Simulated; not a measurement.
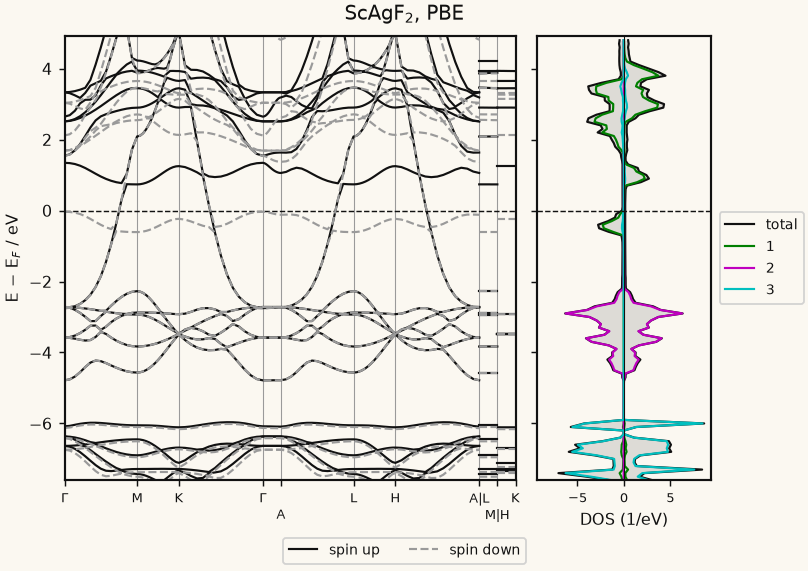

Band structure and density of states. Energies are counted from the Fermi level. The partial curves are projected on Löwdin-orthogonalised atomic shells. Spin-down states are drawn negative.

System: ScAgF2, space group P-6m2, 4 atoms in the cell.

Level of theory: DFT PBE, scalar-relativistic, plane waves, PAW, spin-polarised, 18×18×6 k mesh, 420 eV cutoff, Gaussian smearing of 0.1 eV.

Q: Assign each number in the legend. The candidates: Ag 4d, F 2p, Sc 3d.

A: 1 is Sc 3d; 2 is Ag 4d; 3 is F 2p.

Q: Is there a gap at the Fermi level?

A: A metal: 1 spin-up and 1 spin-down bands cross the Fermi level along this path.

The structure is an invented one, so it need not be a known or stable phase.

The run behind this (4 atoms in its input, 2 SCF iterations) took 2.2 min (wall time) on one thread of Intel Xeon Platinum 8488C (Sapphire Rapids), with a peak memory of 0.88 GiB. The host was shared, and the program was a development build.
